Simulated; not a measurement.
# Ionisation energy and size from Rb⁺ to Pd⁺

Aim: how ionisation energy and size change along these elements, and how far this level of theory lands from NIST. Each species and its ion are run in their NIST ground configurations.

The numbers are computed with a radial shooting solver on a logarithmic mesh, Libxc functionals (Dirac Kohn-Sham, LDA (Slater exchange, Perdew-Wang correlation), spin-unpolarised, spherical densities, finite nucleus; open shells are shared between the two j in proportion to 2j + 1), except any that are marked as measured or tabulated.

### Step 1. Starting point

```
species : Rb⁺, Sr⁺, Zr⁺, Nb⁺, Mo⁺, Tc⁺, Ru⁺, Rh⁺, Pd⁺
runs    : 18, each species and its next ion
```

### Step 2. Rb⁺, [Kr]

Input:

```text
Z 37
configuration [Kr]
relativity Dirac
functional lda,pw
spin unpolarised
j_filling average
nucleus finite rms 4.2036 fm
c 137.035999084
```

### Step 3. Rb²⁺, [Ar] 3d10 4s2 4p5

Changes since step 2:

```diff
@@ -1,3 +1,3 @@
 Z 37
-configuration [Kr]
+configuration [Ar] 3d10 4s2 4p5
 relativity Dirac
```

### Step 4. Sr⁺, [Kr] 5s1

Input:

```text
Z 38
configuration [Kr] 5s1
relativity Dirac
functional lda,pw
spin unpolarised
j_filling average
nucleus finite rms 4.224 fm
c 137.035999084
```

### Step 5. Sr²⁺, [Kr]

Changes since step 4:

```diff
@@ -1,3 +1,3 @@
 Z 38
-configuration [Kr] 5s1
+configuration [Kr]
 relativity Dirac
```

### Step 6. Zr⁺, [Kr] 4d2 5s1

Input:

```text
Z 40
configuration [Kr] 4d2 5s1
relativity Dirac
functional lda,pw
spin unpolarised
j_filling average
nucleus finite rms 4.2694 fm
c 137.035999084
```

### Step 7. Zr²⁺, [Kr] 4d2

Changes since step 6:

```diff
@@ -1,3 +1,3 @@
 Z 40
-configuration [Kr] 4d2 5s1
+configuration [Kr] 4d2
 relativity Dirac
```

### Step 8. Nb⁺, [Kr] 4d4

Input:

```text
Z 41
configuration [Kr] 4d4
relativity Dirac
functional lda,pw
spin unpolarised
j_filling average
nucleus finite rms 4.324 fm
c 137.035999084
```

### Step 9. Nb²⁺, [Kr] 4d3

Changes since step 8:

```diff
@@ -1,3 +1,3 @@
 Z 41
-configuration [Kr] 4d4
+configuration [Kr] 4d3
 relativity Dirac
```

### Step 10. Mo⁺, [Kr] 4d5

Input:

```text
Z 42
configuration [Kr] 4d5
relativity Dirac
functional lda,pw
spin unpolarised
j_filling average
nucleus finite rms 4.4091 fm
c 137.035999084
```

### Step 11. Mo²⁺, [Kr] 4d4

Changes since step 10:

```diff
@@ -1,3 +1,3 @@
 Z 42
-configuration [Kr] 4d5
+configuration [Kr] 4d4
 relativity Dirac
```

### Step 12. Tc⁺, [Kr] 4d5 5s1

Input:

```text
Z 43
configuration [Kr] 4d5 5s1
relativity Dirac
functional lda,pw
spin unpolarised
j_filling average
nucleus finite rms 4.4112 fm
c 137.035999084
```

### Step 13. Tc²⁺, [Kr] 4d5

Changes since step 12:

```diff
@@ -1,3 +1,3 @@
 Z 43
-configuration [Kr] 4d5 5s1
+configuration [Kr] 4d5
 relativity Dirac
```

### Step 14. Ru⁺, [Kr] 4d7

Input:

```text
Z 44
configuration [Kr] 4d7
relativity Dirac
functional lda,pw
spin unpolarised
j_filling average
nucleus finite rms 4.4809 fm
c 137.035999084
```

### Step 15. Ru²⁺, [Kr] 4d6

Changes since step 14:

```diff
@@ -1,3 +1,3 @@
 Z 44
-configuration [Kr] 4d7
+configuration [Kr] 4d6
 relativity Dirac
```

### Step 16. Rh⁺, [Kr] 4d8

Input:

```text
Z 45
configuration [Kr] 4d8
relativity Dirac
functional lda,pw
spin unpolarised
j_filling average
nucleus finite rms 4.4945 fm
c 137.035999084
```

### Step 17. Rh²⁺, [Kr] 4d7

Changes since step 16:

```diff
@@ -1,3 +1,3 @@
 Z 45
-configuration [Kr] 4d8
+configuration [Kr] 4d7
 relativity Dirac
```

### Step 18. Pd⁺, [Kr] 4d9

Input:

```text
Z 46
configuration [Kr] 4d9
relativity Dirac
functional lda,pw
spin unpolarised
j_filling average
nucleus finite rms 4.5318 fm
c 137.035999084
```

### Step 19. Pd²⁺, [Kr] 4d8

Changes since step 18:

```diff
@@ -1,3 +1,3 @@
 Z 46
-configuration [Kr] 4d9
+configuration [Kr] 4d8
 relativity Dirac
```

**Question.** What will these runs give? Wanted: for each run, species; configuration; Δ-SCF; NIST; −ε(HOMO); its level; widest level; its <r>.

As calculated:

| species | configuration | Δ-SCF (eV) | NIST (eV) | −ε(HOMO) (eV) | its level | widest level | its <r> (bohr) |
| --- | --- | --- | --- | --- | --- | --- | --- |
| Rb⁺ | [Kr] | 27.764 | 27.290 (exp.) | 21.496 | 4p3/2 | 4p3/2 | 1.73 |
| Sr⁺ | [Kr] 5s1 | 11.176 | 11.030 (exp.) | 8.581 | 5s1/2 | 5s1/2 | 3.85 |
| Zr⁺ | [Kr] 4d2 5s1 | 13.234 | 13.130 (exp.) | 10.129 | 4d5/2 | 5s1/2 | 3.39 |
| Nb⁺ | [Kr] 4d4 | 14.273 | 14.320 (semi-emp.) | 9.480 | 4d5/2 | 4d5/2 | 2.07 |
| Mo⁺ | [Kr] 4d5 | 15.700 | 16.2 (semi-emp.) | 10.573 | 4d5/2 | 4d5/2 | 1.90 |
| Tc⁺ | [Kr] 4d5 5s1 | 15.195 | 15.260 (semi-emp.) | 11.717 | 5s1/2 | 5s1/2 | 3.01 |
| Ru⁺ | [Kr] 4d7 | 18.437 | 16.8 (semi-emp.) | 12.668 | 4d5/2 | 4d5/2 | 1.65 |
| Rh⁺ | [Kr] 4d8 | 19.768 | 18.080 (semi-emp.) | 13.688 | 4d5/2 | 4d5/2 | 1.56 |
| Pd⁺ | [Kr] 4d9 | 21.083 | 19.4 (semi-emp.) | 14.695 | 4d5/2 | 4d5/2 | 1.47 |

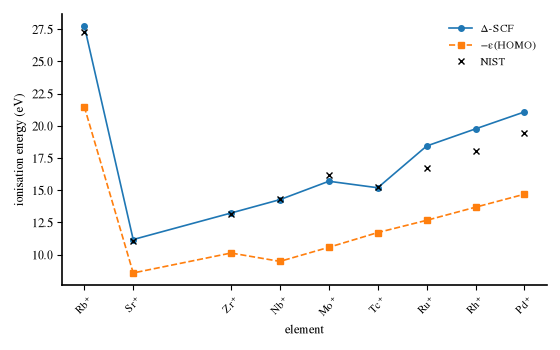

Computed and tabulated ionisation energies along the set.

Reference values: NIST Atomic Spectra Database (exp. measured, semi-emp. semi-empirical, theory a theoretical value adopted there). By these runs, which need not match the measured order, Rb⁺ holds its electron most tightly (27.764 eV) and Sr⁺ least (11.176 eV); the widest outer orbital is the 5s1/2 of Sr⁺. Against the measured or semi-empirical entries the Δ-SCF values err by +3.1 % on average (signed), at worst +10.0 % (Ru⁺). For Zr⁺ the highest level isn't the widest one, so −ε(HOMO) and <r> belong to different orbitals, and Δ-SCF follows the ion's typed configuration. Elements between those listed are not part of this session, or gave no valid solution. Spin polarisation and multiplet splitting are left out, so open shells lie too high by an amount that depends on their filling. Sharing an open shell by 2j + 1 raises it above the true ground level by a part of the spin-orbit splitting, which enters the differences from NIST.

**Sources of the measured values.**

NIST Atomic Spectra Database reports: ionisation energy of Rb⁺ 27.2895 eV; ionisation energy of Sr⁺ 11.0303 eV; ionisation energy of Zr⁺ 13.13 eV.

Time and hardware: 18 timed runs behind this took 0.07 to 0.09 s of wall time each (median 0.08 s), on one thread (processor not recorded).
